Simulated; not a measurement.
## Single-point calculation, with input and output: TiPd3

- system: TiPd3 (Pm-3m, 4 atoms in the cell)
- method: DFT PBE, scalar-relativistic, plane waves, PAW, no spin polarisation

The structure derives from an entry of the Crystallography Open Database. Figures and captions count atoms from 1; the log counts them from 0 in places.

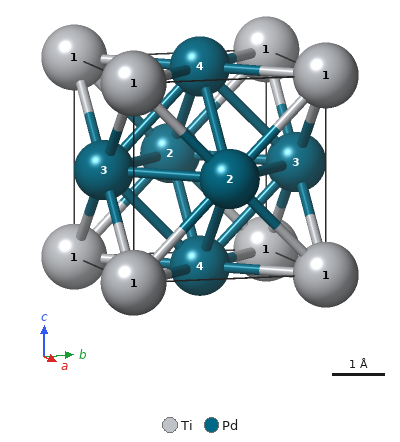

Fig. 1: The input geometry (ball-and-stick view of the cell of the calculation, seen slightly off an axis; atoms are numbered from 1 in the order of the input). Near neighbours in the crystal (not all of them lie inside the picture): Ti has 12 Pd at 2.75 Å; Pd has 8 Pd at 2.75 Å and 4 Ti at 2.75 Å.

The input
```yaml
crystal:
  lattice:
    - [3.8850555947, 0.0, 0.0]
    - [0.0, 3.8850555947, 0.0]
    - [0.0, 0.0, 3.8850555947]
  atoms:
    - { symbol: Ti, position: [0.0, 0.0, 0.0] }
    - { symbol: Pd, position: [0.0, 0.5, 0.5] }
    - { symbol: Pd, position: [0.5, 0.0, 0.5] }
    - { symbol: Pd, position: [0.5, 0.5, 0.0] }
basis:
  ecutwfc: 420
kpoints:
  mp_grid: { grid: [12, 12, 12] }
hamiltonian:
  xc: pbe
scf:
  occupations: { method: gaussian, width: 0.1 }
output:
  forces: true
  stress: true
  eigenvalues: true
```

Machine: 1 thread of an Arm (aarch64) CPU, shared host.

Launched with:
```bash
dft run input.yaml --threads 1 --pin off --max-ram 2560MiB --backend cpu --events-out ev --progress --plain --runs-dir out
```

Log
```
Engine: dft, aarch64-unknown-linux-gnu
Pseudopotentials: kind: paw
Pseudopotential: Ti, paw, valence charge 12, recommended cutoff 420 eV (normal), Ti.paw
Pseudopotential: Pd, paw, valence charge 18, recommended cutoff 420 eV (normal), Pd.paw
Functional definition: PBE
  parameter kappa = 0.804
  parameter beta = 0.06672455060314922
  exchange = pbe_x(kappa = kappa, mu = beta*pi^2/3)
  correlation = pbe_c(beta = beta)
Crystal: 4 atoms, lattice volume = 58.640 Å³
Basis set: ecut = 420 eV, 1189 PW (Γ), exchange–correlation on 54×54×54 points (8 copies of the dense FFT grid, shifted against one another)
Bands: 40, of which v1, the nominal top of the filled ones, is band 33 counted from 1 (32 counted from 0)
Symmetry: 48 space group operations
Space group: Pm-3m (ITA 221), of the structure as read, at distance tolerance 3.9e-5 Å
k-points: 84 of 1728
Non-local potential: Ti, projectors of the file, l = 0: 3, l = 1: 2, l = 2: 3, l = 3: 1
Non-local potential: Pd, projectors of the file, l = 0: 2, l = 1: 2, l = 2: 2, l = 3: 1
PAW form: soft (Blöchl's): semilocal exchange-correlation on the pseudo side does not see the compensation charge
PAW one-centre angular grid: Ti, 590 points (default); XC on 64 Gauss nodes
PAW one-centre angular grid: Pd, 590 points (default); XC on 64 Gauss nodes
Initial density: superposition of atomic densities (neutral atoms: chi_scale 0, normalization atom), corrected by the library's trained network
Initial wavefunctions: pseudopotential atomic-orbital guess
Functional: x = pbe(κ = 0.804, μ = 0.2195149727645171), c = pbe(β = 0.06672455060314922)
SCF iter   1: F=—  HF=-23420.761655 eV  |F-HF|=—  |Δ(HF+E_count)|=         —  Δρ=4.17e-3  dr2=2.33e-3  ethr=1.77e-3  ⟨swp⟩=5.2  Hψ=11736  notcnv=0
preconditioner: auto → Kerker (q_TF=auto, 2.783 Å⁻¹)  [metal: Δε(μ)=0.060 eV  Ē_g=5.438 eV  σ=0.100 eV  W_gap=0.32  n_scr=18 (ndim 8)  ℏωp=28.3 eV  f_vac=0.000  D(μ)=1.17/eV (n_scr^D=6)]
SCF iter   2: F=—  HF=-23420.762283 eV  |F-HF|=—  |Δ(HF+E_count)|=   6.28e-4  Δρ=2.26e-3  dr2=7.68e-4  ethr=3.53e-6  ⟨swp⟩=1.9  Hψ=4606  notcnv=0
SCF iter   3: F=—  HF=-23420.762440 eV  |F-HF|=—  |Δ(HF+E_count)|=   1.57e-4  Δρ=2.56e-4  dr2=2.69e-5  ethr=1.16e-6  ⟨swp⟩=2.2  Hψ=5732  notcnv=0
SCF iter   4: F=—  HF=-23420.762410 eV  |F-HF|=—  |Δ(HF+E_count)|=   3.04e-5  Δρ=7.06e-5  dr2=2.25e-6  ethr=4.07e-8  ⟨swp⟩=1.1  Hψ=3308  notcnv=0
SCF iter   5: F=—  HF=-23420.762410 eV  |F-HF|=—  |Δ(HF+E_count)|=   2.05e-7  Δρ=2.21e-5  dr2=2.24e-7  ethr=3.40e-9  ⟨swp⟩=2.0  Hψ=4575  notcnv=0
SCF iter   6: F=-23420.762410 eV  HF=-23420.762410 eV  |F-HF|=2.63e-9  |Δ(HF+E_count)|=   6.93e-9  Δρ=4.83e-6  dr2=8.18e-9  ethr=1.52e-10  ⟨swp⟩=6.1  Hψ=10452  notcnv=0
SCF 1 converged in 6 iterations: F = -23420.762410 eV  dr2 = 8.18e-9
  greatest PAW one-centre occupation: 0.999 electrons in one spin orbital (limit 2), on the Pd atom at site 3 (counted from 0), in its partial waves of l = 0
```

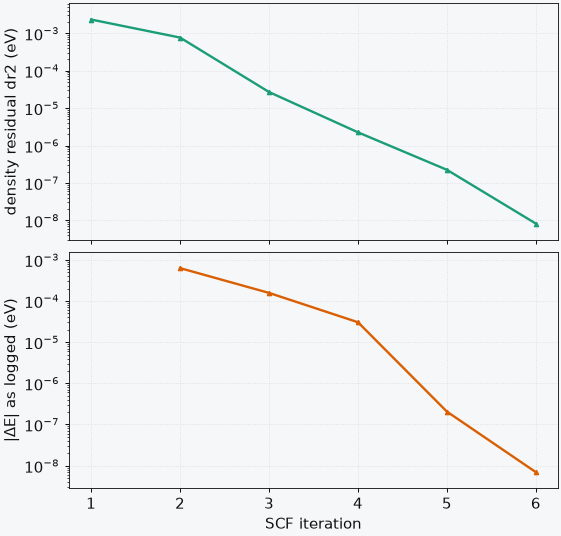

Fig. 2: Convergence of the self-consistent field: density residual dr2 and size of the energy change against the SCF iteration. The residual falls at every step.

```
SCF converged after 6 iterations
Free energy (F): -23420.762410 eV
Harris-Foulkes:  -23420.762410 eV  (|F-HF|=2.63e-9)
Internal energy: -23420.756584 eV  (E = F + TS)
E sigma→0 (E₀):  -23420.759497 eV
Entropy (-TS):   -0.005826 eV (-1.457 meV/atom)
Fermi energy:    19.987833 eV
--- Per-component energies (eV) ---
  E_band       = -552.245480
  E_kinetic    = 1815.995652
  E_local      = -6139.657057  (includes V_loc(G=0)·N_el)
  E_nonlocal   = 654.126994
  E_hartree    = 2517.645273
  E_xc         = -607.070905
  E_vxc        = -761.678673  (∫ρ·V_xc dr)
  E_paw        = -12296.057719  (= ΣΔE_a)
  E_vpaw       = -1156.321972  (= ΣTr[D̂ρ^β])
  E_aug_tail   = 0.000811  (compensation charges beyond the density's cutoff)
  E_ewald      = -9365.739632
  E_smearing   = -0.005826  (= −TS)
  E_closure    = 0.000000  (closes the sum)
  Σ components = -23420.762410   (vs F -23420.762410, Δ=0.00e0)
--- Forces (eV/Å), atoms counted from 1 ---
  atom   1  Ti     0.00000000    -0.00000000    -0.00000000
  atom   2  Pd     0.00000000     0.00000000     0.00000000
  atom   3  Pd    -0.00000000    -0.00000000    -0.00000000
  atom   4  Pd     0.00000000    -0.00000000     0.00000000
  max |Σ_I F_I| component: 8.44e-29 eV/Å
--- Stress (GPa, compression-positive) ---
        5.910923      -0.000000       0.000000
       -0.000000       5.910923       0.000000
       -0.000000       0.000000       5.910923
  P = ⅓ Tr σ = 5.9109 GPa (59.109 kbar)
--- Band table (eV; the first three rows and the last of 84) ---
  k-point 0: bands = ["-65.1399", "-65.0840", "-65.0840", "-38.1877", "-30.9806", "-30.9806", "-30.9806", "-30.8565", "-30.8565", "-30.8565", "-30.6513", "-30.6513", "-30.6513", "-14.4054", "-14.4054", "-14.4054", "11.9966", "13.7157", "13.9268", "13.9268", "14.2012", "14.2012", "14.2012", "16.6273", "16.6273", "16.6273", "18.1376", "18.1376", "18.8547", "19.3460", "19.3460", "19.3460", "21.0942", "21.0942", "21.7113", "21.7113", "21.7113", "22.4346", "22.4346", "22.4346"]
  k-point 1: bands = ["-65.1391", "-65.0848", "-65.0840", "-38.1878", "-30.9780", "-30.9780", "-30.9766", "-30.8573", "-30.8573", "-30.8567", "-30.6556", "-30.6531", "-30.6531", "-14.4072", "-14.4057", "-14.4057", "12.0824", "13.7655", "13.9631", "13.9889", "14.2317", "14.2488", "14.2488", "16.5836", "16.6514", "16.6514", "18.0822", "18.1468", "18.8006", "19.1450", "19.1450", "19.3461", "20.9873", "21.0541", "21.3656", "21.3656", "21.7073", "22.1236", "22.9640", "22.9640"]
  k-point 2: bands = ["-65.1366", "-65.0873", "-65.0840", "-38.1880", "-30.9705", "-30.9705", "-30.9649", "-30.8596", "-30.8596", "-30.8573", "-30.6680", "-30.6584", "-30.6584", "-14.4121", "-14.4065", "-14.4065", "12.3342", "13.9082", "14.0648", "14.1693", "14.3210", "14.3905", "14.3905", "16.4585", "16.7168", "16.7168", "17.9229", "18.1697", "18.6414", "18.6477", "18.6477", "19.3466", "20.5524", "20.9263", "20.9263", "20.9452", "21.5193", "21.6967", "23.8717", "23.8717"]
  k-point 83: bands = ["-65.1024", "-65.1024", "-65.1024", "-38.1857", "-31.0040", "-31.0040", "-31.0040", "-30.9733", "-30.7590", "-30.7590", "-30.7590", "-30.6136", "-30.6136", "-14.4171", "-14.4171", "-14.4171", "13.8314", "14.0446", "14.0446", "14.0446", "16.0096", "16.0096", "16.0096", "16.7106", "16.7106", "16.7106", "17.0304", "17.0304", "18.9692", "18.9692", "18.9692", "19.9960", "19.9960", "19.9960", "20.1292", "20.8947", "20.8947", "20.8947", "21.3158", "21.3158"]
```

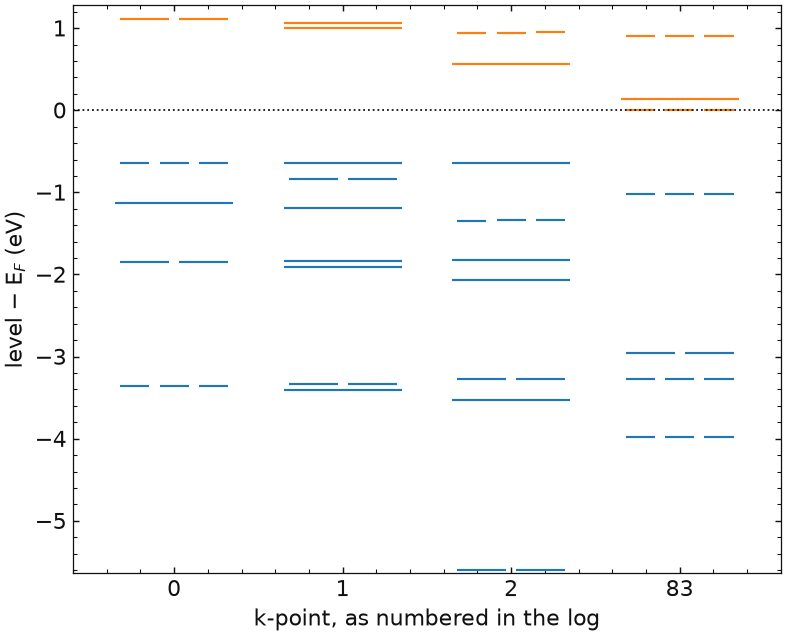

Fig. 3: Kohn–Sham levels near the Fermi level (dotted) at the few k-points that the log prints; levels within 0.02 eV of each other stand side by side. The system is metallic on the full mesh.

Key numbers

| quantity | value |
| --- | --- |
| outcome | converged |
| space group (tolerance 0.01 Å) | Pm-3m (221) |
| electrons treated | 66 |
| free energy | −23420.7624 eV |
| Fermi energy | 19.988 eV |
| gap on the k-point mesh | none (metallic) |
| pressure | 5.91 GPa |
| largest force (length of the vector) | under 0.001 eV/Å |
| wall time | 7.4 s |
| peak memory | 0.41 GiB |

Remarks

The cell is under a pressure of 5.9 GPa at this level, so it is not at its equilibrium volume.
